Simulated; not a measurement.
# Preparing BaLiF3 (Pm-3m) as a host crystal

Aim: the runs on the perfect crystal BaLiF3 (Pm-3m) that a defect calculation needs first.

Program: an electronic-structure code. Level of theory: plane-wave PAW DFT, PBEsol; relaxation of the defect-free supercell from random displacements, a test of the host's stability. Results are calculated unless marked as measured.

### Step 1. Starting point

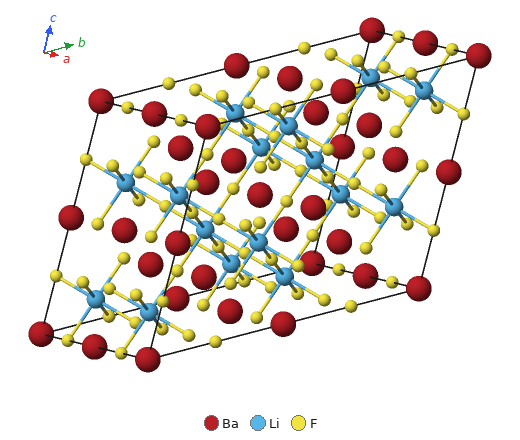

The starting structure, seen slightly off an axis (barium red, lithium blue, fluorine yellow). Some periodic images of atoms are drawn too.

The cell holds 80 atoms: 16 Ba, 16 Li and 48 F. Cell: a = 11.197 Å, b = 11.197 Å, c = 11.197 Å, α = 60.0°, β = 60.0°, γ = 60.0°.

### Step 2. Defect free supercell relaxed from displaced atoms

The input displaces the atoms at random before the relaxation, so that it can leave a symmetric saddle if there is one.

pristine.rattled/input.yaml reads:

```yaml
crystal:
  lattice:
    - [0.0, 7.9172208869, 7.9172208869]
    - [7.9172208869, 0.0, 7.9172208869]
    - [7.9172208869, 7.9172208869, 0.0]
  atoms:
    - { symbol: Ba, position: [0.0, 0.0, 0.0] }
    - { symbol: Ba, position: [0.25, 0.25, 0.25] }
    - { symbol: Li, position: [0.125, 0.125, 0.125] }
    - { symbol: Li, position: [0.375, 0.375, 0.375] }
    - { symbol: F, position: [0.0, 0.25, 0.25] }
    - { symbol: F, position: [0.25, 0.0, 0.0] }
    - { symbol: F, position: [0.0, 0.0, 0.25] }
    - { symbol: F, position: [0.25, 0.25, 0.0] }
    - { symbol: F, position: [0.0, 0.25, 0.0] }
    - { symbol: F, position: [0.25, 0.0, 0.25] }
    - { symbol: Ba, position: [0.0, 0.0, 0.5] }
    - { symbol: Ba, position: [0.25, 0.25, 0.75] }
    - { symbol: Li, position: [0.125, 0.125, 0.625] }
    - { symbol: Li, position: [0.375, 0.375, 0.875] }
    - { symbol: F, position: [0.0, 0.25, 0.75] }
    - { symbol: F, position: [0.25, 0.0, 0.5] }
    - { symbol: F, position: [0.0, 0.0, 0.75] }
    - { symbol: F, position: [0.25, 0.25, 0.5] }
    - { symbol: F, position: [0.0, 0.25, 0.5] }
    - { symbol: F, position: [0.25, 0.0, 0.75] }
    - { symbol: Ba, position: [0.0, 0.5, 0.0] }
    - { symbol: Ba, position: [0.25, 0.75, 0.25] }
    - { symbol: Li, position: [0.125, 0.625, 0.125] }
    - { symbol: Li, position: [0.375, 0.875, 0.375] }
    - { symbol: F, position: [0.0, 0.75, 0.25] }
    - { symbol: F, position: [0.25, 0.5, 0.0] }
    - { symbol: F, position: [0.0, 0.5, 0.25] }
    - { symbol: F, position: [0.25, 0.75, 0.0] }
    - { symbol: F, position: [0.0, 0.75, 0.0] }
    - { symbol: F, position: [0.25, 0.5, 0.25] }
    - { symbol: Ba, position: [0.0, 0.5, 0.5] }
    - { symbol: Ba, position: [0.25, 0.75, 0.75] }
    - { symbol: Li, position: [0.125, 0.625, 0.625] }
    - { symbol: Li, position: [0.375, 0.875, 0.875] }
    - { symbol: F, position: [0.0, 0.75, 0.75] }
    - { symbol: F, position: [0.25, 0.5, 0.5] }
    - { symbol: F, position: [0.0, 0.5, 0.75] }
    - { symbol: F, position: [0.25, 0.75, 0.5] }
    - { symbol: F, position: [0.0, 0.75, 0.5] }
    - { symbol: F, position: [0.25, 0.5, 0.75] }
    - { symbol: Ba, position: [0.5, 0.0, 0.0] }
    - { symbol: Ba, position: [0.75, 0.25, 0.25] }
    - { symbol: Li, position: [0.625, 0.125, 0.125] }
    - { symbol: Li, position: [0.875, 0.375, 0.375] }
    - { symbol: F, position: [0.5, 0.25, 0.25] }
    - { symbol: F, position: [0.75, 0.0, 0.0] }
    - { symbol: F, position: [0.5, 0.0, 0.25] }
    - { symbol: F, position: [0.75, 0.25, 0.0] }
    - { symbol: F, position: [0.5, 0.25, 0.0] }
    - { symbol: F, position: [0.75, 0.0, 0.25] }
    - { symbol: Ba, position: [0.5, 0.0, 0.5] }
    - { symbol: Ba, position: [0.75, 0.25, 0.75] }
    - { symbol: Li, position: [0.625, 0.125, 0.625] }
    - { symbol: Li, position: [0.875, 0.375, 0.875] }
    - { symbol: F, position: [0.5, 0.25, 0.75] }
    - { symbol: F, position: [0.75, 0.0, 0.5] }
    - { symbol: F, position: [0.5, 0.0, 0.75] }
    - { symbol: F, position: [0.75, 0.25, 0.5] }
    - { symbol: F, position: [0.5, 0.25, 0.5] }
    - { symbol: F, position: [0.75, 0.0, 0.75] }
    - { symbol: Ba, position: [0.5, 0.5, 0.0] }
    - { symbol: Ba, position: [0.75, 0.75, 0.25] }
    - { symbol: Li, position: [0.625, 0.625, 0.125] }
    - { symbol: Li, position: [0.875, 0.875, 0.375] }
    - { symbol: F, position: [0.5, 0.75, 0.25] }
    - { symbol: F, position: [0.75, 0.5, 0.0] }
    - { symbol: F, position: [0.5, 0.5, 0.25] }
    - { symbol: F, position: [0.75, 0.75, 0.0] }
    - { symbol: F, position: [0.5, 0.75, 0.0] }
    - { symbol: F, position: [0.75, 0.5, 0.25] }
    - { symbol: Ba, position: [0.5, 0.5, 0.5] }
    - { symbol: Ba, position: [0.75, 0.75, 0.75] }
    - { symbol: Li, position: [0.625, 0.625, 0.625] }
    - { symbol: Li, position: [0.875, 0.875, 0.875] }
    - { symbol: F, position: [0.5, 0.75, 0.75] }
    - { symbol: F, position: [0.75, 0.5, 0.5] }
    - { symbol: F, position: [0.5, 0.5, 0.75] }
    - { symbol: F, position: [0.75, 0.75, 0.5] }
    - { symbol: F, position: [0.5, 0.75, 0.5] }
    - { symbol: F, position: [0.75, 0.5, 0.75] }
basis:
  ecutwfc: 420
  xc_grid: 2
hamiltonian:
  xc: pbesol
kpoints:
  mp_grid: { grid: [1, 1, 1], shift: [0.25, 0.25, 0.25] }
scf:
  occupations: { method: fermi_dirac, width: 0.01 }
  max_iter: 80
output:
  forces: true
relax:
  f_tol: 0.01
  max_steps: 120
  random_displacement: { amplitude: 0.08, seed: 5380 }
checkpoint:
  write: "../pristine.rattled.run"
  compress: false
  write_wavefunctions: false
  write_every: 100000
```

Command:

```console
$ dft run input.yaml --threads 4 --pin off --max-ram 7536MiB --backend cpu --events-out ev --progress --plain --runs-dir out
```

Numbers of over 12 decimals in the logs are rounded to 6 here.

What it wrote:

```text
[... repeated set-up lines and file paths are left out, and long positions are rounded to six places ...]
Engine: dft, aarch64-unknown-linux-gnu
Pseudopotentials: kind: paw
Pseudopotential: Ba, paw, valence charge 10, recommended cutoff 420 eV (normal), Ba.paw
Pseudopotential: Li, paw, valence charge 3, recommended cutoff 420 eV (normal), Li.paw
Pseudopotential: F, paw, valence charge 7, recommended cutoff 420 eV (normal), F.paw
Functional definition: PBEsol
  exchange = pbesol_x
  correlation = pbesol_c
Crystal: 80 atoms, lattice volume = 992.541 Å³
Basis set: ecut = 420 eV, 19579 PW (Γ), exchange–correlation on 150×150×150 points (8 copies of the dense FFT grid, shifted against one another)
Bands: 352, of which v1, the nominal top of the filled ones, is band 272 counted from 1 (271 counted from 0)
Symmetry: 1 space group operations
k-points: 1
Non-local potential: Ba, projectors of the file, l = 0: 3, l = 1: 2, l = 2: 2, l = 3: 2
Non-local potential: Li, projectors of the file, l = 0: 3, l = 1: 2, l = 2: 1
Non-local potential: F, projectors of the file, l = 0: 2, l = 1: 2, l = 2: 1
PAW form: soft (Blöchl's): semilocal exchange-correlation on the pseudo side does not see the compensation charge
PAW frozen core: Ba, regenerated for the run's functional, and the local potential with it (the file was generated under x = pbe(κ = 0.804, μ = 0.219515), c = pbe(β = 0.066725))
PAW frozen core: F, regenerated for the run's functional, and the local potential with it (the file was generated under x = pbe(κ = 0.804, μ = 0.219515), c = pbe(β = 0.066725))
PAW one-centre angular grid: Ba, 194 points (default); XC on 64 Gauss nodes
PAW one-centre angular grid: Li, 110 points (default); XC on 64 Gauss nodes
PAW one-centre angular grid: F, 110 points (default); XC on 64 Gauss nodes
Initial density: superposition of atomic densities (neutral atoms: chi_scale 0, normalization atom), corrected by the library's trained network
Initial wavefunctions: pseudopotential atomic-orbital guess
Functional: x = pbesol(κ = 0.804, μ = 0.123457), c = pbesol(β = 0.046)
SCF iter   1: F=—  HF=-135617.596944 eV  |F-HF|=—  |Δ(HF+E_count)|=         —  Δρ=1.47e-2  dr2=1.36e0  ethr=1.77e-3  ⟨swp⟩=6.0  Hψ=1510  notcnv=0  defer=60
preconditioner: auto → Resta (q_TF=auto, 2.468 Å⁻¹)  ε∞=3.5  [insulator: Δε(μ)=6.474 eV  Ē_g=16.761 eV  σ=0.010 eV  W_gap=1.00  n_scr=258 (ndim 8)  ℏωp=26.7 eV  f_vac=0.000  D(μ)=0.00/eV (n_scr^D=0)  ε∞_Penn≈3.5]
SCF iter   2: F=—  HF=-135617.197304 eV  |F-HF|=—  |Δ(HF+E_count)|=   4.00e-1  Δρ=2.77e-3  dr2=2.71e-2  ethr=2.49e-4  ⟨swp⟩=2.0  Hψ=635  notcnv=0  defer=75
SCF iter   3: F=—  HF=-135617.192520 eV  |F-HF|=—  |Δ(HF+E_count)|=   4.78e-3  Δρ=9.76e-4  dr2=5.95e-3  ethr=4.98e-6  ⟨swp⟩=2.0  Hψ=505  notcnv=0  defer=75
SCF iter   4: F=—  HF=-135617.193627 eV  |F-HF|=—  |Δ(HF+E_count)|=   1.11e-3  Δρ=1.94e-4  dr2=2.54e-4  ethr=1.09e-6  ⟨swp⟩=2.0  Hψ=554  notcnv=0  defer=75
SCF iter   5: F=—  HF=-135617.194920 eV  |F-HF|=—  |Δ(HF+E_count)|=   1.29e-3  Δρ=9.94e-5  dr2=5.58e-5  ethr=4.67e-8  ⟨swp⟩=2.0  Hψ=549  notcnv=0  defer=75
SCF iter   6: F=-135617.194912 eV  HF=-135617.194910 eV  |F-HF|=2.10e-6  |Δ(HF+E_count)|=   9.77e-6  Δρ=1.50e-5  dr2=1.08e-6  ethr=4.60e-10  ⟨swp⟩=3.0  Hψ=1174  notcnv=0
SCF 1 converged in 6 iterations: F = -135617.194912 eV  dr2 = 1.08e-6
  greatest PAW one-centre occupation: 1.000 electrons in one spin orbital (limit 2), on the Li atom at site 32 (counted from 0), in its partial waves of l = 0
relax step   1: F+E_penalty+E_count = -135617.19491193 eV  Δ(F+E_penalty+E_count) = +0.000e0 eV  max|allowed force component| = 6.350e-1 eV/Å  Δτ_max = 0.0000 Å  (6 SCF iters, dr2 threshold 2.50e-6 eV, accepted)
[... the SCF cycles and remarks between the steps are left out from here to the last step ...]
relax step   2: F+E_penalty+E_count = -135617.46510165 eV  Δ(F+E_penalty+E_count) = -2.702e-1 eV  max|allowed force component| = 9.937e-1 eV/Å  Δτ_max = 0.1970 Å  (7 SCF iters, dr2 threshold 2.52e-5 eV, accepted)
relax step   3: F+E_penalty+E_count = -135618.28440970 eV  Δ(F+E_penalty+E_count) = -8.193e-1 eV  max|allowed force component| = 1.887e-2 eV/Å  Δτ_max = 0.1251 Å  (6 SCF iters, dr2 threshold 6.17e-5 eV, accepted)
relax step   4: F+E_penalty+E_count = -135618.28442733 eV  Δ(F+E_penalty+E_count) = -1.763e-5 eV  max|allowed force component| = 1.866e-2 eV/Å  Δτ_max = 0.0000 Å  (4 SCF iters, accepted)
SCF iter   1: F=—  HF=-135618.284534 eV  |F-HF|=—  |Δ(HF+E_count)|=         —  Δρ=6.68e-4  dr2=1.76e-3  ethr=1.27e-5  ⟨swp⟩=3.0  Hψ=570  notcnv=0  defer=73
SCF iter   2: F=—  HF=-135618.284278 eV  |F-HF|=—  |Δ(HF+E_count)|=   2.56e-4  Δρ=3.36e-4  dr2=4.23e-4  ethr=3.23e-7  ⟨swp⟩=2.0  Hψ=549  notcnv=0  defer=73
SCF iter   3: F=—  HF=-135618.284289 eV  |F-HF|=—  |Δ(HF+E_count)|=   1.07e-5  Δρ=5.32e-5  dr2=1.64e-5  ethr=7.77e-8  ⟨swp⟩=2.0  Hψ=471  notcnv=0  defer=73
SCF iter   4: F=—  HF=-135618.285433 eV  |F-HF|=—  |Δ(HF+E_count)|=   1.14e-3  Δρ=2.62e-5  dr2=4.12e-6  ethr=3.01e-9  ⟨swp⟩=2.0  Hψ=551  notcnv=0  defer=73
SCF iter   5: F=—  HF=-135618.285433 eV  |F-HF|=—  |Δ(HF+E_count)|=   2.16e-7  Δρ=1.09e-5  dr2=7.47e-7  ethr=7.57e-10  ⟨swp⟩=2.0  Hψ=384  notcnv=0  defer=73
SCF iter   6: F=-135618.285433 eV  HF=-135618.285433 eV  |F-HF|=2.01e-8  |Δ(HF+E_count)|=   7.04e-9  Δρ=2.69e-6  dr2=4.38e-8  ethr=1.84e-11  ⟨swp⟩=3.0  Hψ=1131  notcnv=0
SCF 5 converged in 6 iterations: F = -135618.285433 eV  dr2 = 4.38e-8
relax step   5: F+E_penalty+E_count = -135618.28543269 eV  Δ(F+E_penalty+E_count) = -1.005e-3 eV  max|allowed force component| = 1.022e-3 eV/Å  Δτ_max = 0.0091 Å  (6 SCF iters, accepted)
SCF converged after 6 iterations
Free energy (F): -135618.285433 eV
Harris-Foulkes:  -135618.285433 eV  (|F-HF|=2.01e-8)
Internal energy: -135618.285433 eV  (E = F + TS)
E sigma→0 (E₀):  -135618.285433 eV
Fermi energy:    8.449411 eV
--- Per-component energies (eV) ---
  E_band       = -2264.016901
  E_kinetic    = 13015.106484
  E_local      = -30173.375593  (includes V_loc(G=0)·N_el)
  E_nonlocal   = 3944.220360
  E_hartree    = 11109.771387
  E_xc         = -6670.174075
  E_vxc        = -7332.082949  (∫ρ·V_xc dr)
  E_paw        = -91855.967603  (= ΣΔE_a)
  E_vpaw       = -3937.534117  (= ΣTr[D̂ρ^β])
  E_aug_tail   = 0.098691  (compensation charges beyond the density's cutoff)
  E_ewald      = -34992.425260
  E_core_change = 4.460177  (= ΣΔE_core)
  E_smearing   = -0.000000  (= −TS)
  E_closure    = -0.000000  (closes the sum)
  Σ components = -135618.285433   (vs F -135618.285433, Δ=0.00e0)
--- Forces (eV/Å), atoms counted from 1 ---
  atom   1  Ba     0.00012360    -0.00008137    -0.00024121
[...]
atom   9  F     -0.00060730    -0.00011118    -0.00032285
  atom  10  F      0.00036914    -0.00006700     0.00018488
  atom  11  Ba     0.00002746     0.00002380    -0.00001353
  atom  12  Ba     0.00011002    -0.00025331    -0.00049066
  atom  13  Li    -0.00000813    -0.00012886    -0.00006049
  atom  14  Li    -0.00007967    -0.00042509     0.00010027
  atom  15  F      0.00003526    -0.00052473    -0.00030072
  atom  16  F      0.00003395     0.00041087     0.00037052
  atom  17  F     -0.00002596    -0.00012697     0.00011402
  atom  18  F      0.00045601     0.00002862    -0.00000166
  atom  19  F     -0.00054914    -0.00012311    -0.00005966
  atom  20  F      0.00047693    -0.00000490     0.00009378
  atom  21  Ba    -0.00001581     0.00000510     0.00042336
  atom  22  Ba    -0.00002073     0.00014731    -0.00005890
  atom  23  Li     0.00001995    -0.00021685     0.00055861
  atom  24  Li     0.00018732    -0.00012522     0.00024591
  atom  25  F     -0.00000536     0.00006505     0.00079667
  atom  26  F      0.00002336    -0.00014327    -0.00063719
  atom  27  F      0.00059867     0.00000180     0.00003026
  atom  28  F     -0.00074704     0.00008321     0.00002575
  atom  29  F      0.00027160     0.00006107     0.00003833
  atom  30  F     -0.00008973    -0.00001322     0.00018027
  atom  31  Ba    -0.00020118    -0.00009692     0.00019766
  atom  32  Ba     0.00008376    -0.00014639    -0.00010896
  atom  33  Li    -0.00042570     0.00000228     0.00003900
  atom  34  Li    -0.00045078     0.00032951     0.00000204
  atom  35  F      0.00000197     0.00026808    -0.00003362
  atom  36  F     -0.00001418    -0.00005668     0.00029437
  atom  37  F     -0.00028673    -0.00020013    -0.00004209
  atom  38  F      0.00005377    -0.00000250    -0.00000100
  atom  39  F     -0.00020710    -0.00001662     0.00001145
  atom  40  F      0.00005542    -0.00000493    -0.00025120
[...]
atom  69  F     -0.00047708    -0.00015204    -0.00029967
  atom  70  F      0.00004297    -0.00002556    -0.00017386
  atom  71  Ba    -0.00026251    -0.00033069     0.00027763
  atom  72  Ba     0.00013669     0.00010251    -0.00002282
  atom  73  Li     0.00026890    -0.00006170    -0.00024560
  atom  74  Li    -0.00009633     0.00017254     0.00004563
  atom  75  F     -0.00006011    -0.00069835     0.00070555
  atom  76  F     -0.00004016    -0.00011257    -0.00063054
  atom  77  F      0.00067178     0.00015962    -0.00008795
  atom  78  F     -0.00089576    -0.00000366    -0.00007385
  atom  79  F     -0.00046245    -0.00001298     0.00010504
  atom  80  F      0.00032315    -0.00007735    -0.00026914
  max |Σ_I F_I| component: 1.58e-4 eV/Å
--- Relaxed structure (5 steps of the walk, 5 accepted, 0 SCFs on fresh bases) ---
  F+E_penalty+E_count = -135618.28543269 eV   max|allowed force component| = 1.022e-3 eV/Å
  atoms:
    - { symbol: Ba, position: [4.048785096343361e-5, 0.000337, -0.000931] }
    - { symbol: Ba, position: [0.250041, 0.250335, 0.249072] }
    - { symbol: Li, position: [0.125032, 0.125338, 0.124056] }
    - { symbol: Li, position: [0.375033, 0.375352, 0.374043] }
    - { symbol: F, position: [-6.953271182080778e-6, 0.250203, 0.249211] }
    - { symbol: F, position: [0.250067, 0.000482, -0.001079] }
    - { symbol: F, position: [0.000119, 0.000252, 0.248954] }
    - { symbol: F, position: [0.249977, 0.250406, -0.000847] }
    - { symbol: F, position: [-2.1353307492477658e-6, 0.250412, -0.000879] }
    - { symbol: F, position: [0.250069, 0.000273, 0.249030] }
    - { symbol: Ba, position: [3.614154368932859e-5, 0.000342, 0.499070] }
    - { symbol: Ba, position: [0.250053, 0.250347, 0.749060] }
    - { symbol: Li, position: [0.125045, 0.125333, 0.624074] }
    - { symbol: Li, position: [0.375048, 0.375330, 0.874080] }
    - { symbol: F, position: [9.319141091793104e-5, 0.250268, 0.749146] }
    - { symbol: F, position: [0.249993, 0.000398, 0.499006] }
    - { symbol: F, position: [4.5652943037600215e-5, 0.000325, 0.749054] }
    - { symbol: F, position: [0.250038, 0.250335, 0.499084] }
    - { symbol: F, position: [-6.231493099334573e-6, 0.250400, 0.499128] }
    - { symbol: F, position: [0.250085, 0.000267, 0.749023] }
    - { symbol: Ba, position: [2.61958392790973e-5, 0.500337, -0.000914] }
    - { symbol: Ba, position: [0.250020, 0.750341, 0.249080] }
    - { symbol: Li, position: [0.125017, 0.625320, 0.124101] }
    - { symbol: Li, position: [0.375025, 0.875322, 0.374084] }
    - { symbol: F, position: [-8.238023760642754e-5, 0.750232, 0.249195] }
    - { symbol: F, position: [0.250129, 0.500423, -0.001012] }
    - { symbol: F, position: [0.000118, 0.500247, 0.248980] }
    - { symbol: F, position: [0.249933, 0.750427, -0.000809] }
    - { symbol: F, position: [3.31476076628201e-5, 0.750344, -0.000922] }
    - { symbol: F, position: [0.250014, 0.500330, 0.249088] }
    - { symbol: Ba, position: [3.16117551323325e-5, 0.500338, 0.499092] }
    - { symbol: Ba, position: [0.250034, 0.750332, 0.749085] }
    - { symbol: Li, position: [0.125018, 0.625352, 0.624093] }
    - { symbol: Li, position: [0.375018, 0.875353, 0.874078] }
    - { symbol: F, position: [6.825611453042946e-6, 0.750322, 0.749105] }
    - { symbol: F, position: [0.250038, 0.500356, 0.499061] }
    - { symbol: F, position: [4.776450706928115e-5, 0.500333, 0.749072] }
    - { symbol: F, position: [0.250009, 0.750350, 0.499109] }
    - { symbol: F, position: [1.8417138711646075e-5, 0.750360, 0.499086] }
    - { symbol: F, position: [0.250042, 0.500338, 0.749074] }
    - { symbol: Ba, position: [0.500029, 0.000342, -0.000926] }
    - { symbol: Ba, position: [0.750038, 0.250339, 0.249077] }
    - { symbol: Li, position: [0.625042, 0.125350, 0.124057] }
    - { symbol: Li, position: [0.875035, 0.375358, 0.374079] }
    - { symbol: F, position: [0.499994, 0.250330, 0.249068] }
    - { symbol: F, position: [0.750043, 0.000376, -0.000963] }
    - { symbol: F, position: [0.500047, 0.000313, 0.249045] }
    - { symbol: F, position: [0.750043, 0.250345, -0.000898] }
    - { symbol: F, position: [0.500053, 0.250351, -0.000950] }
    - { symbol: F, position: [0.750015, 0.000338, 0.249078] }
    - { symbol: Ba, position: [0.500027, 0.000342, 0.499071] }
    - { symbol: Ba, position: [0.750051, 0.250337, 0.749065] }
    - { symbol: Li, position: [0.625045, 0.125342, 0.624057] }
    - { symbol: Li, position: [0.875047, 0.375333, 0.874096] }
    - { symbol: F, position: [0.499948, 0.250260, 0.749138] }
    - { symbol: F, position: [0.750134, 0.000462, 0.498957] }
    - { symbol: F, position: [0.500112, 0.000266, 0.748960] }
    - { symbol: F, position: [0.749958, 0.250431, 0.499181] }
    - { symbol: F, position: [0.500042, 0.250349, 0.499049] }
    - { symbol: F, position: [0.750028, 0.000324, 0.749072] }
    - { symbol: Ba, position: [0.500038, 0.500344, -0.000931] }
    - { symbol: Ba, position: [0.750018, 0.750346, 0.249079] }
    - { symbol: Li, position: [0.625012, 0.625341, 0.124099] }
    - { symbol: Li, position: [0.875012, 0.875341, 0.374079] }
    - { symbol: F, position: [0.500042, 0.750259, 0.249163] }
    - { symbol: F, position: [0.750001, 0.500406, -0.000971] }
    - { symbol: F, position: [0.500039, 0.500324, 0.249038] }
    - { symbol: F, position: [0.750011, 0.750358, -0.000878] }
    - { symbol: F, position: [0.499988, 0.750415, -0.000878] }
    - { symbol: F, position: [0.750060, 0.500298, 0.249056] }
    - { symbol: Ba, position: [0.500027, 0.500335, 0.499092] }
    - { symbol: Ba, position: [0.750028, 0.750345, 0.749081] }
    - { symbol: Li, position: [0.625045, 0.625340, 0.624077] }
    - { symbol: Li, position: [0.875025, 0.875343, 0.874078] }
    - { symbol: F, position: [0.499991, 0.750179, 0.749246] }
    - { symbol: F, position: [0.750096, 0.500483, 0.498948] }
    - { symbol: F, position: [0.500133, 0.500250, 0.748972] }
    - { symbol: F, position: [0.749921, 0.750452, 0.499194] }
    - { symbol: F, position: [0.499983, 0.750390, 0.499132] }
    - { symbol: F, position: [0.750096, 0.500286, 0.749036] }
```

The job ended after 3 min (4 threads of Arm Neoverse N1, shared host; peak memory 2 GiB).

The steps of the relaxation:

```tsv
step	energy less that of the first step (eV)	largest force component (eV/Å)
1	0.0000	0.6350
2	-0.2702	0.9937
3	-1.0895	0.0189
4	-1.0895	0.0187
5	-1.0905	0.0010
```

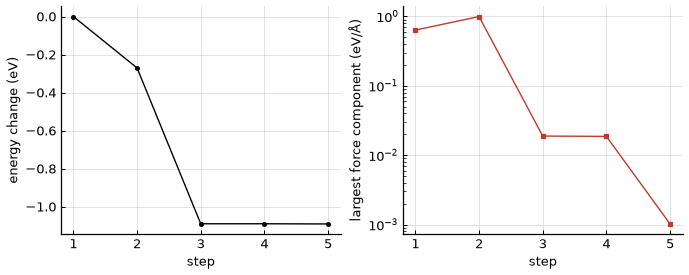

Energy and largest force along the relaxation.

The relaxation ends 14 meV an atom lower than the displaced start, with a largest force component of 0.0010 eV/Å.

### Step 3. What came out

| Item | Value |
| --- | --- |
| symmetric supercell less the displaced and relaxed one | 0.000 eV |

What this shows: The energy fell by 1.091 eV from the randomly displaced start; the atoms end within 0.005 Å of the sites as typed, once the mean shift is taken out. The displaced cell ends within 0.01 eV of the symmetric one, so no lower structure shows in this supercell. All at zero temperature.

[Logs are printed without paths, hosts, clocks, repeated set-up lines and the standing remarks that a program may print on its own settings, such as how far it seeks lower states.]

[Hosts, paths, dates, database ids (printed as entryN), source tags and the programs' standing remarks are cut or masked in the printed files.]

[Runs of the host that timed out are not shown.]

[For some hosts the program warned that the k-mesh of the response run may be too coarse for force constants and the static dielectric constant; such warnings are not always shown.]
